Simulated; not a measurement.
**Single-point calculation of Si$_{6}$CO**

System: Si$_{6}$CO (slab, 8 atoms in the cell).
Method: DFT, PBE, dispersion d3bjatm, plane waves, PAW, PAW set soft_1, no spin polarisation.

The structure derives from a Materials Project entry. Figures and captions count atoms from 1; the log counts them from 0 in places.

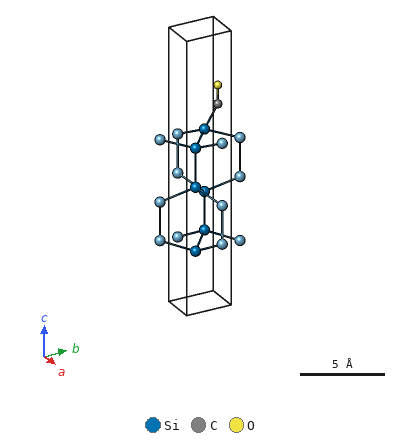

Fig. 1: The structure as given in the input (ball-and-stick view of the cell of the calculation, with the vacuum cut short, seen slightly off an axis; neighbours outside the cell are drawn fainter). An atom can appear more than once, as a periodic image.

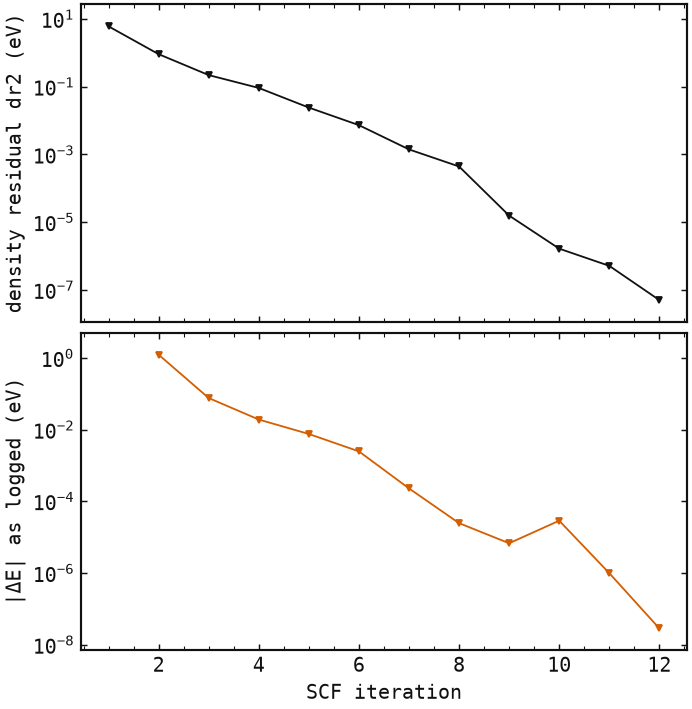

Fig. 2: Convergence of the self-consistent field: density residual dr2 and size of the energy change against the SCF iteration. The residual falls at every step.

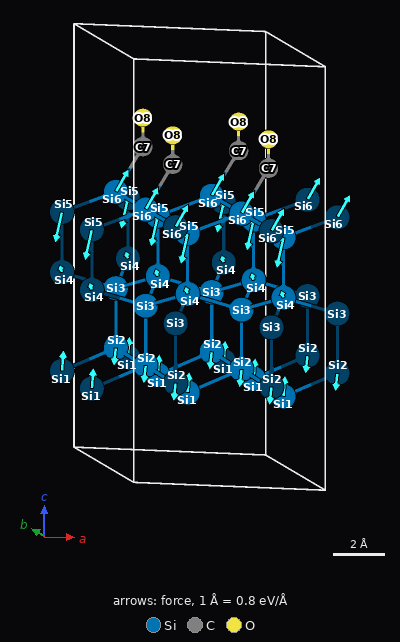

Fig. 3: Forces on the atoms as teal arrows (ball-and-stick view of the 2 × 2 repeat of the cell, with the vacuum cut short, seen slightly off an axis; neighbours outside the cell are drawn fainter; atoms are numbered from 1 in the order of the input). The largest act on Si5 (1.04 eV/Å); Si6 (0.85 eV/Å); Si1 (0.70 eV/Å); Si2 (0.62 eV/Å). The geometry is not a stationary point of this energy.

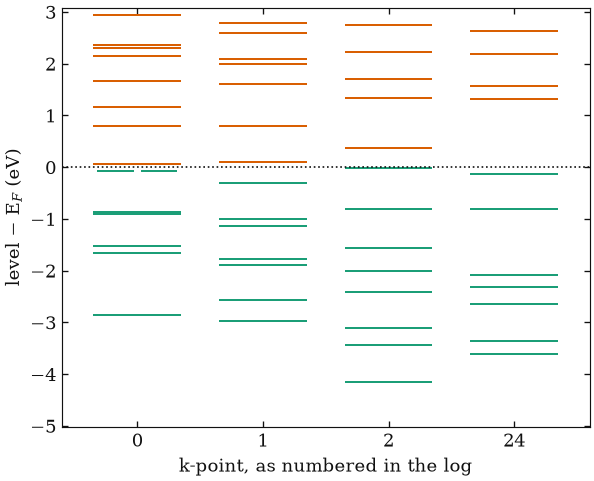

Fig. 4: Kohn–Sham levels near the Fermi level (dotted) at the few k-points that the log prints; levels within 0.02 eV of each other stand side by side. The system is metallic on the full mesh.

The input that produced these results follows, with the program's output.

## Input
```yaml
crystal:
  lattice:
    - [3.8510821792, 0.0, 0.0]
    - [-1.9255410896, 3.3351349992, 0.0]
    - [0.0, 0.0, 23.6820432237]
  atoms:
    - { symbol: Si, position: [0.6666666667, 0.3333333333, 0.168904345] }
    - { symbol: Si, position: [0.3333333333, 0.6666666667, 0.2027310373] }
    - { symbol: Si, position: [0.3333333333, 0.6666666667, 0.3032821342] }
    - { symbol: Si, position: [0.6666666667, 0.3333333333, 0.3355611034] }
    - { symbol: Si, position: [0.6666666667, 0.3333333333, 0.4374962213] }
    - { symbol: Si, position: [0.3333333333, 0.6666666667, 0.4658400088] }
    - { symbol: C, position: [0.6666666667, 0.8333333334, 0.5394658482] }
    - { symbol: O, position: [0.6666666667, 0.8333333334, 0.588397159] }
kpoints:
  mp_grid: { grid: [9, 9, 1] }
hamiltonian:
  xc: pbe
  pseudopotentials: { kind: paw, paw: { folder: soft_1 } }
  dispersion: d3bjatm
scf:
  occupations: { method: gaussian, width: 0.05 }
  algorithm: density_mixing
output:
  forces: true
  eigenvalues: true
efield:
  axis: 3
  dipole_correction: true
  ramp_width: 0.04
```

Command:
```bash
dft run input.yaml --threads 1 --pin off --max-ram 3072MiB --backend cpu --events-out ev --progress --plain --runs-dir out
```

## What the program printed
```
Engine: dft, aarch64-unknown-linux-gnu
Pseudopotentials: kind: paw
Pseudopotential: Si, paw, valence charge 4, recommended cutoff 420 eV (normal), [file]
Pseudopotential: C, paw, valence charge 4, recommended cutoff 420 eV (normal), [file]
Pseudopotential: O, paw, valence charge 6, recommended cutoff 420 eV (normal), [file]
Functional definition: PBE
  parameter kappa = 0.804
  parameter beta = 0.06672455060314922
  exchange = pbe_x(kappa = kappa, mu = beta*pi^2/3)
  correlation = pbe_c(beta = beta)
Crystal: 8 atoms, lattice volume = 304.169 Å³
Basis set: ecut = 420 eV, 5935 PW (Γ), exchange–correlation on 54×54×320 points (8 copies of the dense FFT grid, shifted against one another)
Bands: 25, of which v1, the nominal top of the filled ones, is band 17 counted from 1 (16 counted from 0)
Symmetry: 2 space group operations
Space group: Cm (ITA 8), of the structure as read, at distance tolerance 6.7e-5 Å
k-points: 25 of 81 (time reversal used)
Non-local potential: Si, projectors of the file, l = 0: 2, l = 1: 2, l = 2: 1
Non-local potential: C, projectors of the file, l = 0: 2, l = 1: 2, l = 2: 1
Non-local potential: O, projectors of the file, l = 0: 2, l = 1: 2, l = 2: 1
PAW form: soft (Blöchl's): semilocal exchange-correlation on the pseudo side does not see the compensation charge
PAW one-centre angular grid: Si, 110 points (default); XC on 64 Gauss nodes
PAW one-centre angular grid: C, 110 points (default); XC on 64 Gauss nodes
PAW one-centre angular grid: O, 110 points (default); XC on 64 Gauss nodes
Initial density: superposition of atomic densities (neutral atoms: chi_scale 0, normalization atom)
Initial wavefunctions: pseudopotential atomic-orbital guess
Functional: x = pbe(κ = 0.804, μ = 0.2195149727645171), c = pbe(β = 0.06672455060314922)
SCF iter   1: F=—  HF=-4632.274966 eV  |F-HF|=—  |Δ(HF+E_count)|=         —  Δρ=4.18e-2  dr2=6.04e0  ethr=3.10e-3  p=0.000 e·Å  D=4.38e-7 V/Å  ΔV_dip=-0.00 eV  dr2_dipole=3.87e-1  V_vac-E_F(+/−)=6.20/6.20 eV  ⟨swp⟩=11.0  Hψ=4814  notcnv=0  defer=5
efield: sawtooth ramp at fractional position 0.8587 (placed from the atoms, in the widest stretch of the axis that holds none; the zero of the levels goes with the place), width 0.0400; the density the first Hamiltonian is built on has a dipole p = 0.000 e·Å; the dipole correction subtracts the counter field D = 4.38e-7 V/Å, which shifts the + side's vacuum level by -0.00 eV against the − side's; the planar-averaged density in the ramp window peaks in size at 5.7e-7 e/Å³
preconditioner: auto → LDOS  [metal: Δε(μ)=0.013 eV  Ē_g=8.311 eV  σ=0.050 eV  W_gap=0.15  n_scr=20 (ndim 8)  ℏωp=12.0 eV  f_vac=0.443  D(μ)=5.29/eV (n_scr^D=12)  β→1.0]
SCF iter   2: F=—  HF=-4631.046922 eV  |F-HF|=—  |Δ(HF+E_count)|=    1.23e0  Δρ=1.46e-2  dr2=9.13e-1  ethr=3.10e-3  p=0.114 e·Å  D=6.76e-2 V/Å  ΔV_dip=-1.60 eV  dr2_dipole=4.71e-1  V_vac-E_F(+/−)=4.00/5.60 eV  ⟨swp⟩=3.1  Hψ=1535  notcnv=0  defer=55
SCF iter   3: F=—  HF=-4630.970952 eV  |F-HF|=—  |Δ(HF+E_count)|=   7.60e-2  Δρ=5.08e-3  dr2=2.20e-1  ethr=2.69e-3  p=0.032 e·Å  D=1.90e-2 V/Å  ΔV_dip=-0.45 eV  dr2_dipole=2.83e-2  V_vac-E_F(+/−)=5.00/5.45 eV  ⟨swp⟩=2.1  Hψ=1143  notcnv=0  defer=55
SCF iter   4: F=—  HF=-4630.951876 eV  |F-HF|=—  |Δ(HF+E_count)|=   1.91e-2  Δρ=2.63e-3  dr2=9.19e-2  ethr=6.47e-4  p=0.017 e·Å  D=9.83e-3 V/Å  ΔV_dip=-0.23 eV  dr2_dipole=4.00e-2  V_vac-E_F(+/−)=4.92/5.16 eV  ⟨swp⟩=2.3  Hψ=1056  notcnv=0  defer=55
SCF iter   5: F=—  HF=-4630.944330 eV  |F-HF|=—  |Δ(HF+E_count)|=   7.55e-3  Δρ=1.24e-3  dr2=2.42e-2  ethr=2.70e-4  p=-0.007 e·Å  D=-4.38e-3 V/Å  ΔV_dip=0.10 eV  dr2_dipole=4.53e-3  V_vac-E_F(+/−)=4.99/4.89 eV  ⟨swp⟩=3.0  Hψ=1030  notcnv=0  defer=53
SCF iter   6: F=—  HF=-4630.941859 eV  |F-HF|=—  |Δ(HF+E_count)|=   2.47e-3  Δρ=7.70e-4  dr2=7.33e-3  ethr=7.12e-5  p=-0.019 e·Å  D=-1.13e-2 V/Å  ΔV_dip=0.27 eV  dr2_dipole=1.26e-3  V_vac-E_F(+/−)=5.06/4.79 eV  ⟨swp⟩=1.8  Hψ=930  notcnv=0  defer=53
SCF iter   7: F=—  HF=-4630.941630 eV  |F-HF|=—  |Δ(HF+E_count)|=   2.29e-4  Δρ=2.51e-4  dr2=1.41e-3  ethr=2.15e-5  p=-0.021 e·Å  D=-1.23e-2 V/Å  ΔV_dip=0.29 eV  dr2_dipole=5.79e-4  V_vac-E_F(+/−)=5.04/4.74 eV  ⟨swp⟩=2.1  Hψ=873  notcnv=0  defer=53
SCF iter   8: F=—  HF=-4630.941655 eV  |F-HF|=—  |Δ(HF+E_count)|=   2.46e-5  Δρ=1.28e-4  dr2=4.42e-4  ethr=4.15e-6  p=-0.021 e·Å  D=-1.24e-2 V/Å  ΔV_dip=0.29 eV  dr2_dipole=1.43e-4  V_vac-E_F(+/−)=5.03/4.74 eV  ⟨swp⟩=1.2  Hψ=601  notcnv=0  defer=53
SCF iter   9: F=—  HF=-4630.941648 eV  |F-HF|=—  |Δ(HF+E_count)|=   6.75e-6  Δρ=4.05e-5  dr2=1.57e-5  ethr=1.30e-6  p=-0.020 e·Å  D=-1.17e-2 V/Å  ΔV_dip=0.28 eV  dr2_dipole=1.02e-6  V_vac-E_F(+/−)=5.03/4.75 eV  ⟨swp⟩=1.2  Hψ=576  notcnv=0  defer=53
SCF iter  10: F=—  HF=-4630.941619 eV  |F-HF|=—  |Δ(HF+E_count)|=   2.88e-5  Δρ=1.36e-5  dr2=1.66e-6  ethr=4.60e-8  p=-0.019 e·Å  D=-1.15e-2 V/Å  ΔV_dip=0.27 eV  dr2_dipole=2.74e-7  V_vac-E_F(+/−)=5.03/4.76 eV  ⟨swp⟩=2.0  Hψ=989  notcnv=0  defer=53
SCF iter  11: F=—  HF=-4630.941620 eV  |F-HF|=—  |Δ(HF+E_count)|=   9.90e-7  Δρ=7.37e-6  dr2=5.16e-7  ethr=4.87e-9  p=-0.019 e·Å  D=-1.14e-2 V/Å  ΔV_dip=0.27 eV  dr2_dipole=5.77e-8  V_vac-E_F(+/−)=5.03/4.76 eV  ⟨swp⟩=2.4  Hψ=928  notcnv=0  defer=53
SCF iter  12: F=-4630.941620 eV  HF=-4630.941620 eV  |F-HF|=9.89e-8  |Δ(HF+E_count)|=   2.84e-8  Δρ=3.01e-6  dr2=5.04e-8  ethr=2.94e-10  p=-0.019 e·Å  D=-1.14e-2 V/Å  ΔV_dip=0.27 eV  dr2_dipole=5.57e-9  V_vac-E_F(+/−)=5.03/4.76 eV  ⟨swp⟩=14.6  Hψ=4293  notcnv=0
SCF 1 converged in 12 iterations: F = -4630.941620 eV  dr2 = 5.04e-8
  greatest PAW one-centre occupation: 0.889 electrons in one spin orbital (limit 2), on the O atom at site 7 (counted from 0), in its partial waves of l = 0
SCF converged after 12 iterations
Free energy (F): -4630.941620 eV
Harris-Foulkes:  -4630.941620 eV  (|F-HF|=9.89e-8)
Internal energy: -4630.934247 eV  (E = F + TS)
E sigma→0 (E₀):  -4630.937933 eV
Entropy (-TS):   -0.007374 eV (-0.922 meV/atom)
Fermi energy:    0.274472 eV
Dipole field:    D = -0.011466 V/Å  (p = -0.019274 e·Å, saw-weighted, corrected)
Work function:   Φ+ = 5.0346 eV   Φ− = 4.7631 eV
Levels:          The Fermi level and band energies are counted from a zero that moves with the ramp; work functions are not
--- Per-component energies (eV) ---
  E_band       = -219.897355
  E_kinetic    = 487.809541
  E_local      = -8518.179296  (includes V_loc(G=0)·N_el)
  E_nonlocal   = 214.447373
  E_hartree    = 4041.354209
  E_xc         = -451.359107
  E_vxc        = -427.435088  (∫ρ·V_xc dr)
  E_paw        = -3330.892883  (= ΣΔE_a)
  E_vpaw       = -59.376605  (= ΣTr[D̂ρ^β])
  E_aug_tail   = 0.001011  (compensation charges beyond the density's cutoff)
  E_efield     = 0.000111  (sawtooth field / dipole correction)
  E_vefield    = 0.127680  (∫n·V_field dr)
  E_ewald      = 2927.614926
  E_disp       = -1.730132  (pairwise vdW)
  E_smearing   = -0.007374  (= −TS)
  E_closure    = -0.000000  (closes the sum)
  Σ components = -4630.941620   (vs F -4630.941620, Δ=0.00e0)
--- Forces (eV/Å), atoms counted from 1 ---
  atom   1  Si     0.04837079     0.02792689     0.70140083
  atom   2  Si    -0.06394789    -0.03692033    -0.61994794
  atom   3  Si     0.08801854     0.05081753     0.00175272
  atom   4  Si    -0.07205129    -0.04159883     0.26660320
  atom   5  Si    -0.20477032    -0.11822420    -1.00993591
  atom   6  Si     0.38148048     0.22024786     0.73033106
  atom   7  C     -0.11844051    -0.06838166    -0.03943292
  atom   8  O     -0.05856854    -0.03381456    -0.03076546
  max |Σ_I F_I| component: 9.13e-5 eV/Å
--- Band table (eV; the first three rows and the last of 25) ---
  k-point 0: bands = ["-24.0578", "-12.0354", "-11.1088", "-9.9764", "-9.2217", "-7.1686", "-6.6512", "-6.4583", "-5.0138", "-2.5896", "-1.3891", "-1.2479", "-0.6368", "-0.5948", "0.1954", "0.2070", "0.3279", "1.0668", "1.4337", "1.9362", "2.4195", "2.5733", "2.6363", "3.2073", "3.4071"]
  k-point 1: bands = ["-24.0541", "-11.9049", "-10.9755", "-9.8526", "-9.1750", "-7.1569", "-6.7062", "-6.4535", "-4.9836", "-2.7052", "-2.2920", "-1.6161", "-1.4955", "-0.8721", "-0.7209", "-0.0409", "0.3683", "1.0714", "1.8882", "2.2622", "2.3653", "2.8753", "3.0557", "3.3398", "3.7262"]
  k-point 2: bands = ["-24.0449", "-11.5265", "-10.5891", "-9.5277", "-8.9996", "-7.1562", "-6.8448", "-6.4640", "-5.0804", "-3.8802", "-3.1717", "-2.8389", "-2.1472", "-1.7383", "-1.2837", "-0.5268", "0.2558", "0.6426", "1.6043", "1.9827", "2.4893", "3.0233", "3.3481", "3.9630", "4.3344"]
  k-point 24: bands = ["-24.0255", "-10.4335", "-9.1491", "-8.6034", "-8.1078", "-7.4090", "-7.1261", "-6.8329", "-6.6528", "-5.9695", "-5.7766", "-3.3377", "-3.0821", "-2.3720", "-2.0465", "-1.8043", "-0.5372", "0.1369", "1.5997", "1.8504", "2.4577", "2.9047", "3.3893", "3.4344", "4.1944"]
```

## Summary

```tsv
quantity	value
outcome	converged
electrons treated	34
free energy	−4630.9416 eV
Fermi energy	0.274 eV
gap on the k-point mesh	none (metallic)
largest force (length of the vector)	1.037 eV/Å
hardware	1 thread of Arm Neoverse N1, 98 GiB of memory available, shared host
wall time	38 s
peak memory	0.48 GiB
```

## Notes

Settings chosen away from the usual ones: scf.algorithm set to density_mixing; hamiltonian.dispersion set to d3bjatm; basis.ecutwfc removed.
